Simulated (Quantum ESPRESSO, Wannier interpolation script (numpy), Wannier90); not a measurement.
# Berry curvature and Hall response of MnPd, part 3 of 3

Aim: the intrinsic anomalous Hall and Nernst conductivities of MnPd, and how far they are converged.

Quantum ESPRESSO and Wannier90; PBE, plane waves, spinors with spin–orbit coupling; Wannier interpolation.

So far. Step 2 (The state with spin–orbit coupling): The run ends ferromagnetic, in the typed pattern.

In doubt: a PseudoDojo file used here is known to give poor structures and forces, which bears on pressures, cells, forces and phonons.

### Step 9. Berry-phase sums

Level of this step: Wannier interpolation of PBE plane-wave DFT on spinors with spin-orbit coupling, PseudoDojo norm-conserving fully relativistic potentials; rigid bands, intrinsic parts; majority spin along the axis (Wannier interpolation script (numpy)).

Now the model is summed over the zone. Several meshes show the convergence; the finer ones use the symmetry of the state to skip equivalent points.

A script takes Wannier90's subspace and gauge as they are, with no iterations of its own, and reads the exact spin matrices. Pairs of states closer than 0.02 eV are damped in the spin and orbital sums (the key broadening serves the optics alone). Meshes are rounded to multiples of the Wannier mesh, and the results are averaged over the point group, which imposes its zeros and equalities. Vectors are given as (σ_yz, σ_zx, σ_xy). The axis is that of the majority spin, which the programs print as a positive magnetization (up less down electrons); the magnetic moment of electrons points against their spin, so papers that count along it give the other sign.

Contents of berry.in:

```
seed = w
model = wannier90
reduce_mesh = true
fermi_energy = 17.50577
temperature = 300
threads = 4
electrons = 17
moments = 0.000 -0.000 3.942  0.000 0.000 0.348
meshes = 35 35 28  75 75 60  110 110 88
outer_window = 9.31 61.93
frozen_window = 9.31 20.51
broadening = 0.2
plane = -0.5 -0.5 -0.0  1 0 0  0 1 0
plane_points = 61
node_window = 0.2
node_mesh = 14
```

The run is started by

```console
python berry.py berry.in
```

Log:

```text
Wannier interpolation of Berry-phase quantities

 bands 74, functions 36, k-points 100 (5 5 4), neighbours 6
 states in the outer window: 69 to 73; frozen: 20 to 24
 subspace: Omega_I = 23.8729 A^2 [...]; least singular value of the projections 2.01e-01; [...]; share on the trial orbitals 0.9923
 total spread 42.0313 A^2
   n      centre (A)                     spread (A^2)
   1    0.0000    0.0000    0.0000     1.6664
   2    0.0000    0.0000    0.0000     1.7305
   3    0.0000    0.0000    0.0000     1.7149
   4    0.0000    0.0000    0.0000     1.7985
   5    0.0000    0.0000    0.0000     1.6321
   6    0.0000    0.0000    0.0000     1.7189
[...]
sums are averaged over 16 operations of the point group (8 with time reversal)
 Fermi level of the model for 17 electrons at 300 K: 17.5023 eV (-3 meV from the typed one)
 model ready after 16 s

 anomalous Hall conductivity at the Fermi level (S/cm)
   mesh            T = 0: yz          zx          xy    |  T: yz          zx          xy       seconds   points summed
   35   35   28          0.0         0.0      -362.7  |         0.0         0.0      -275.9      25.2     34300
   75   75   60          0.0         0.0      -323.9  |         0.0         0.0      -321.0      20.5     28800
  110  110   88          0.0         0.0      -318.2  |         0.0         0.0      -296.0      62.9     93600
 mesh 35 35 28: spin Hall z:xy x:yz y:zx      -1.9     331.5     -56.4; orbital     420.4     168.7    1116.8; Nernst   0.000   0.000  -1.231
 mesh 75 75 60: spin Hall z:xy x:yz y:zx      17.0     269.3     -69.3; orbital     455.2     189.7    1135.1; Nernst   0.000   0.000  -0.103
 mesh 110 110 88: spin Hall z:xy x:yz y:zx       9.6     240.5     -51.0; orbital     447.4     174.5    1131.4; Nernst   0.000   0.000  -0.904
 largest part removed by the averaging on the shifted mesh 35 35 28 (noise of model and mesh): ahc 30, shc 60, ohc 74

 at the Fermi level, T = 300 K: states below 17.000, density of states 0.838 /eV a cell
 anomalous Nernst conductivity yz zx xy (A/(m K)):     0.000     0.000    -0.904
 plasma energies xx yy zz (eV):    5.663    5.663    7.059
 spin moment of the model (muB):    0.000    0.000    4.384
 orbital moment about the atoms (muB):   0.0000   0.0000   0.0529
 spin Hall conductivity ((hbar/e) S/cm); rows current, columns field
   x         0.0        0.0        0.0
             0.0        0.0      240.5
             0.0       51.0        0.0
   y         0.0        0.0     -240.5
             0.0        0.0        0.0
           -51.0        0.0        0.0
   z         0.0        9.6        0.0
            -9.6        0.0        0.0
             0.0        0.0        0.0
 orbital (atom-centred) Hall conductivity ((hbar/e) S/cm); rows current, columns field
   x         0.0        0.0        0.0
             0.0        0.0      174.5
             0.0    -1131.4        0.0
   y         0.0        0.0     -174.5
             0.0        0.0        0.0
          1131.4        0.0        0.0
   z         0.0      447.4        0.0
          -447.4        0.0        0.0
             0.0        0.0        0.0
[...]
curvature map on 61 x 61 points: largest |Omega| x y z (A^2)        0.0        0.0        1.8

 touching points of neighbouring bands within 0.2 eV: 17 found (6 s; the search isn't exhaustive)
    k (fractional)              lower band  E-EF (eV)  Chern number
   0.5000  -0.5000  -0.3496       17      -0.195       +1
   0.4495  -0.3619   0.0000       16       0.121 line or unresolved
  -0.3619   0.4495   0.0000       16       0.121 line or unresolved
   0.5000   0.2310  -0.3827       16      -0.198 line or unresolved
   0.2310  -0.5000  -0.3827       16      -0.198 line or unresolved
   0.5000  -0.2310  -0.3827       16      -0.198 line or unresolved
  -0.2310   0.5000  -0.3827       16      -0.198 line or unresolved
  -0.2285  -0.5000   0.3831       16      -0.196 line or unresolved
  -0.5000  -0.2285   0.3831       16      -0.196 line or unresolved
   0.5000   0.0000  -0.4183       17       0.007       -1
   0.0000   0.5000  -0.4183       17       0.007       -1
  -0.5000   0.0000   0.4183       17       0.007       +1
   0.0000  -0.5000   0.4183       17       0.007       +1
  -0.5000   0.2310   0.3827       16      -0.198 line or unresolved
   0.2310  -0.5000   0.3827       16      -0.198 line or unresolved
  -0.4517  -0.0312   0.5000       17      -0.172 line or unresolved
  -0.0312  -0.4517   0.5000       17      -0.172 line or unresolved

 done after 135 s
```

Elapsed: 2.3 min, on 4 threads of Intel Xeon Platinum 8375C at 2.90GHz (Ice Lake), shared host; peak memory 0.45 GiB; 8.2 min of CPU time.

The model follows the run's bands within 1.5 eV of the Fermi energy to 18 meV r.m.s. and 78 meV at worst, inside the 50 and 400 meV that were set as limits.

On the meshes from coarse to fine the Hall conductivity along the spin axis at 300 K reads -276, -321 and -296 S/cm. The last step changes it by about 8 %.

On the meshes from coarse to fine the spin Hall component z:xy at 300 K reads -2, 17 and 10 (hbar/e) S/cm. The value is small, and the last step changes it by about 7.

T = 300 K, mesh [110, 110, 88]. The anomalous Hall conductivity, xy by shift of the Fermi energy, zero at the neutral filling:

```csv
shift of the Fermi energy (eV),"anomalous Hall conductivity, xy (S/cm)"
-1.4,-2169
-1.2,-2438
-1.0,-1395
-0.8,-509
-0.6,-228
-0.4,-333
-0.2,-349
0.0,-296
0.2,-327
0.4,-378
0.6,-521
0.8,75.4
1.0,-322
1.2,-214
1.4,-168
```

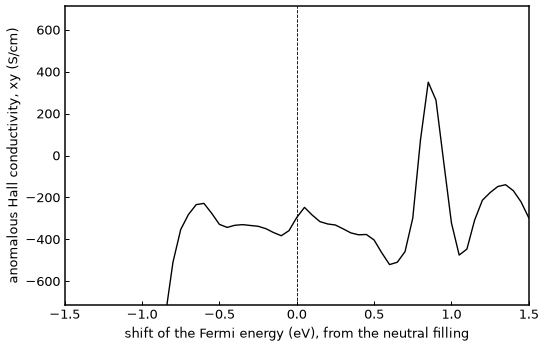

Anomalous Hall conductivity, xy against shift of the Fermi energy.

T = 300 K, mesh [110, 110, 88]. Table of spin Hall conductivity, z:xy by shift of the Fermi energy, zero at the neutral filling:

| shift of the Fermi energy (eV) | spin Hall conductivity, z:xy ((hbar/e) S/cm) |
| --- | --- |
| -1.4 | 793 |
| -1.2 | 882 |
| -1.0 | 865 |
| -0.8 | 554 |
| -0.6 | 242 |
| -0.4 | 104 |
| -0.2 | 54.8 |
| 0.0 | 9.60 |
| 0.2 | 1.1 |
| 0.4 | 10.7 |
| 0.6 | 18.1 |
| 0.8 | 247 |
| 1.0 | 166 |
| 1.2 | 20.8 |
| 1.4 | 30.8 |

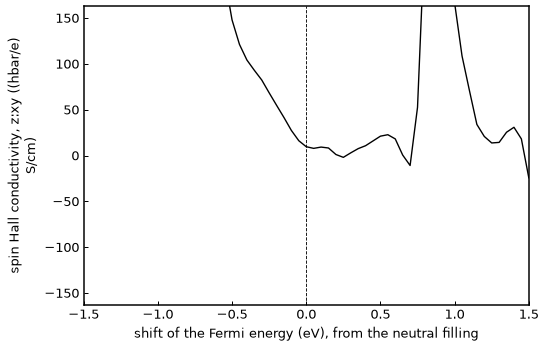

Spin Hall conductivity, z:xy, plotted against shift of the Fermi energy.

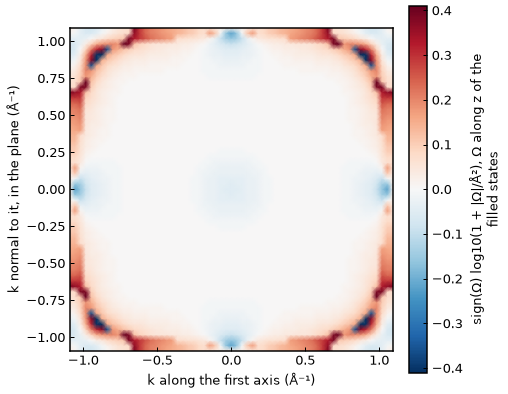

Sign(Ω) log10(1 + |Ω|/Å²), Ω along z of the filled states over k along [1.0, 0.0, 0.0] and k along [0.0, 1.0, 0.0].

Touching points found near the Fermi energy:

| k1 | k2 | k3 | lower band of the model | E - EF (eV) | Chern number (0: line or unresolved) |
| --- | --- | --- | --- | --- | --- |
| 0.5 | -0.5 | -0.3496 | 17 | -0.195 | 1 |
| 0.4495 | -0.3619 | 0 | 16 | 0.121 | 0 |
| -0.3619 | 0.4495 | 0 | 16 | 0.121 | 0 |
| 0.5 | 0.231 | -0.3827 | 16 | -0.198 | 0 |
| 0.231 | -0.5 | -0.3827 | 16 | -0.198 | 0 |
| 0.5 | -0.231 | -0.3827 | 16 | -0.198 | 0 |
| -0.231 | 0.5 | -0.3827 | 16 | -0.198 | 0 |
| -0.2285 | -0.5 | 0.3831 | 16 | -0.196 | 0 |
| -0.5 | -0.2285 | 0.3831 | 16 | -0.196 | 0 |
| 0.5 | 0 | -0.4183 | 17 | 0.007 | -1 |
| 0 | 0.5 | -0.4183 | 17 | 0.007 | -1 |
| -0.5 | 0 | 0.4183 | 17 | 0.007 | 1 |
| 0 | -0.5 | 0.4183 | 17 | 0.007 | 1 |
| -0.5 | 0.231 | 0.3827 | 16 | -0.198 | 0 |
| 0.231 | -0.5 | 0.3827 | 16 | -0.198 | 0 |
| -0.4517 | -0.0312 | 0.5 | 17 | -0.172 | 0 |
| -0.0312 | -0.4517 | 0.5 | 17 | -0.172 | 0 |

Lorentzian half width 0.2 eV; sound only where both levels lie in the frozen window. Table of interband conductivity by photon energy:

| photon energy (eV) | Re xx = Re yy (S/cm) | Re zz (S/cm) | Re xy (S/cm) | Im xy (S/cm) |
| --- | --- | --- | --- | --- |
| 0.000 | 1695 | 1754 | -196 | 0 |
| 0.500 | 2446 | 1083 | -139 | -80 |
| 1.000 | 3212 | 1442 | -109 | -90 |
| 1.500 | 3501 | 2467 | -69 | -140 |
| 2.000 | 3794 | 2778 | 6 | -158 |
| 2.500 | 4724 | 3309 | 66 | -132 |
| 3.000 | 5101 | 4329 | 167 | -48 |
| 3.500 | 5399 | 5228 | 148 | 125 |
| 4.000 | 5143 | 6683 | -94 | 199 |
| 4.500 | 4555 | 6955 | -223 | 38 |
| 5.000 | 4168 | 4686 | -115 | -184 |
| 5.500 | 3660 | 3599 | 35 | -152 |
| 6.000 | 2929 | 2865 | 73 | -79 |

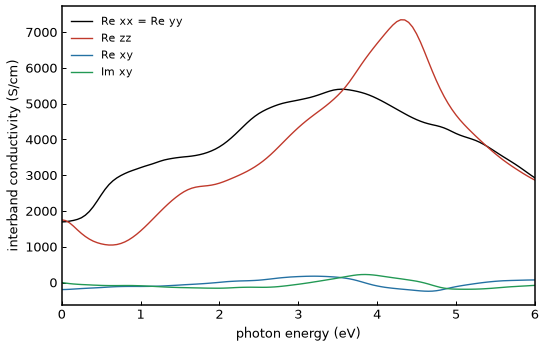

Interband conductivity against photon energy.

### Step 10. Spin Hall conductivity by postw90

postw90 gives one component by its own formula, as a check of size and sign.

Contents of w.win:

```
(the same file with)
berry = true
berry_task = shc
shc_method = qiao
berry_kmesh = 20 20 16
shc_alpha = 2
shc_beta = 3
shc_gamma = 1
kubo_adpt_smr = false
kubo_smr_fixed_en_width = 0.1
fermi_energy_min = 16.5058
fermi_energy_max = 18.5058
fermi_energy_step = 0.1
```

The run is started by

```console
OMP_NUM_THREADS=1 mpirun -n 4 postw90.x w > shc.out
```

Log:

```text
[excerpt: banners, tables of k-points and intermediate centres left out]
                                    SYSTEM
                                    ------
                              Lattice Vectors (Ang)
                    a_1     2.877000   0.000000   0.000000
                    a_2     0.000000   2.877000   0.000000
                    a_3     0.000000   0.000000   3.585000
                   Unit Cell Volume:      29.67351  (Ang^3)
                        Reciprocal-Space Vectors (Ang^-1)
                    b_1     2.183936   0.000000   0.000000
                    b_2     0.000000   2.183936   0.000000
                    b_3     0.000000   0.000000   1.752632
 *----------------------------------------------------------------------------*
 |   Site       Fractional Coordinate          Cartesian Coordinate (Ang)     |
 +----------------------------------------------------------------------------+
 | mn   1   0.00000   0.00000   0.00000   |    0.00000   0.00000   0.00000    |
 | pd   1   0.50000   0.50000   0.50000   |    1.43850   1.43850   1.79250    |
 *----------------------------------------------------------------------------*
 *-------------------------------- POSTW90 -----------------------------------*
 |  Number of Wannier Functions               :                36             |
 |  Number of electrons per state             :                 1             |
 |  Scissor shift applied to conduction bands :             0.000             |
 |  Number of valence bands                   :       not defined             |
 |  Fermi energy     :      21 steps from   16.506 to   18.506 eV             |
 |  Output verbosity (1=low, 5=high)          :                 1             |
 |  Timing Level (1=low, 5=high)              :                 1             |
[... cut ...]
 +----------------------------------------------------------------------------+
 | Completeness relation is fully satisfied [Eq. (B1), PRB 56, 12847 (1997)]  |
 +----------------------------------------------------------------------------+
 |                  b_k Vectors (Ang^-1) and Weights (Ang^2)                  |
 |                  ----------------------------------------                  |
 |            No.         b_k(x)      b_k(y)      b_k(z)        w_b           |
 |            ---        --------------------------------     --------        |
 +----------------------------------------------------------------------------+
 |                           b_k Directions (Ang^-1)                          |
 |                           -----------------------                          |
 |            No.           x           y           z                         |
 |            ---        --------------------------------                     |
 +----------------------------------------------------------------------------+
 Reading restart information from file w.chk :
 written on   at 21:58:28 ... done
 Reading overlaps from w.mmn in get_AA_R
 Reading spin matrices from w.spn in get_SS_R : Created
 Reading spin matrices from w.spn in get_SHC_R : Created
 Reading overlaps from w.mmn in get_SHC_R
 Properties calculated in module  b e r r y
   * Spin Hall Conductivity
     Qiao's SHC (Phys.Rev.B 98.214402)
     Fermi energy scan
 Calculation started
   k-points       wall      diff
 Interpolation grid: 20 20 16
 Using fixed smearing
       fixed smearing width    0.100 eV
 Output data files related to Spin Hall conductivity:
   * w-shc-fermiscan.dat
 All done: postw90 exiting
```

The component asked for, x:yz, has its spin off the axis of the moments.

T = 0 K, mesh [20, 20, 16]. Table of spin Hall conductivity, x:yz by shift of the Fermi energy, zero at the Fermi energy typed for the model:

```csv
shift of the Fermi energy (eV),"spin Hall conductivity, x:yz ((hbar/e) S/cm)"
-1.000,903
-0.900,527
-0.800,472
-0.700,488
-0.600,276
-0.500,233
-0.400,143
-0.300,605
-0.200,212
-0.100,62.1
0.000,79.5
0.100,-131
0.200,22.3
0.300,349
0.400,92.5
0.500,118
0.600,33.4
0.700,634
0.800,458
0.900,215
1.000,824
```

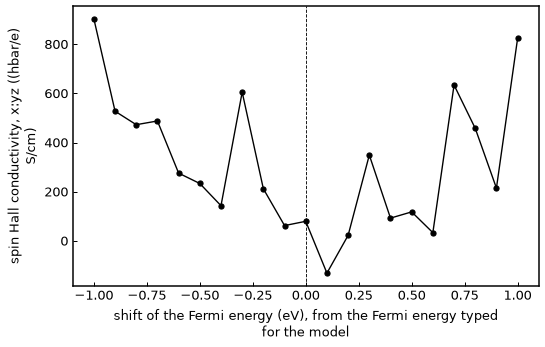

Spin Hall conductivity, x:yz against shift of the Fermi energy.

The scan is centred on the Fermi energy typed for the model. At zero temperature and on this coarse mesh it is a rough check: at zero shift it gives 79.5, and the dense sum at 300 K gave 240 for this component. The two also damp close pairs of states differently (0.1 and 0.02 eV), which matters where spin–orbit splittings are that small.

### Step 11. Size in conductance quanta

The volume an atom is 14.84 Å³, and its cube root, d = 2.46 Å, serves as a length scale. One conductance quantum over that length gives (e²/h)/d = 3.874×10⁻⁵ S / 2.46×10⁻⁸ cm = 1575 S/cm. The computed -296 S/cm is -0.19 of that. For a sample with a resistivity of 50 μΩ cm (σ = 2×10⁴ S/cm, a value assumed for the example) the Hall angle would be -296/20000 = -1.5 %.

### Step 12. Results

| Quantity | Value |
| --- | --- |
| state | ferromagnetic |
| anomalous Hall conductivity at 300 K (yz, zx, xy) | 0, 0, -296 S/cm |
| anomalous Nernst conductivity at 300 K | 0, 0, -0.9 A/(m K), in doubt |
| spin Hall conductivity z:xy (spin:current,field) at 300 K | 10 (hbar/e) S/cm |
| Wannier functions | 36, miss along the path 18 meV r.m.s. near the Fermi energy |

In words: At 300 K the intrinsic Hall conductivity along the spin axis is -296 S/cm. The spin Hall conductivity z:xy is 10 (hbar/e) S/cm (in doubt, see below). In doubt: the Nernst value (not converged in the mesh; not checked against a second model) and the spin Hall value (its sign changes between the meshes; on the coarsest mesh the averaging over the point group removed a part that isn't small against it). A shift of the Fermi energy by ±0.1 eV moves the largest component between -383 and -248 S/cm. The curvature on the map reaches about 1.8 Å². The search found 5 touching points with a Chern number within 0.2 eV of the Fermi energy; their charges sum to +1, so the list is not whole. In the results only the spin Hall component with the spin along the moments is given; where spin–orbit splittings are small, it also hangs on the damping of close pairs (0.02 eV here). Only the intrinsic part is computed; wherever there are carriers, scattering adds side-jump and skew parts of either sign. The typed magnetic state was kept; it was not shown to be the lowest, and a real sample may order otherwise.

[Logs and program files are shortened in this print: banners, set-up blocks, solver, clock and traceback lines can be left out without a mark of their own.]

[Logs are printed without paths, hosts, clocks, repeated set-up lines and the standing remarks that a program may print on its own settings, such as how far it seeks lower states.]

[Hosts, paths, dates, database ids (printed as entryN), source tags and the programs' standing remarks are cut or masked in the printed files.]

[Where a cell is said to come from a database of computed structures, the database is the Materials Project.]

[Lattice constants of own cells that a recipe calls measured were typed without a cited source.]

[This study's Quantum ESPRESSO runs used version 7.5.]
